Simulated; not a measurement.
# ε₂ of LiBr: PBEsol, PBE and LDA compared

LiBr in the cubic space group Fm3̄m, with a = 5.501 Å. The same cell was run with PBEsol, PBE and LDA on 10 × 10 × 10 k-points with the bands interpolated in between, from independent transitions between the bands. The plot shows ε₂.

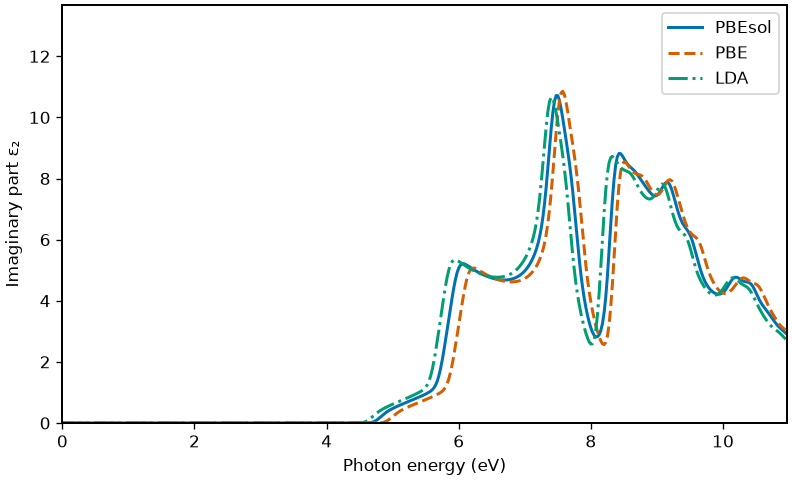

```
functional  smallest vertical gap (eV)    ε∞  one peak of ε₂ (eV)
    PBEsol                        4.77  3.82                  7.5
       PBE                        4.94  3.73                  7.6
       LDA                        4.64  3.89                  7.4
```

PBE opens the widest vertical gap, 4.94 eV, 0.30 eV more than LDA, and has the lowest ε∞. Moved up by 0.20 eV, the curve of LDA stays within 12 % of the tallest peak from that of PBE. No excitons are included, and in a crystal with so wide a gap they dominate the measured onset. Local fields are left out. All of these functionals as a rule give too small a gap.

Values given without a source come from calculations.

Run times and hardware (SCF, optical response and bands, LiBr, 2 atoms, k-mesh 7×7×7, cutoff 420 eV, dense mesh 10×10×10), all on 4 threads of Arm Neoverse V2, shared host:

| level | wall time |
| --- | --- |
| PBEsol | 2.8 s |
| LDA | 2.8 s |
| PBE | 2.8 s |
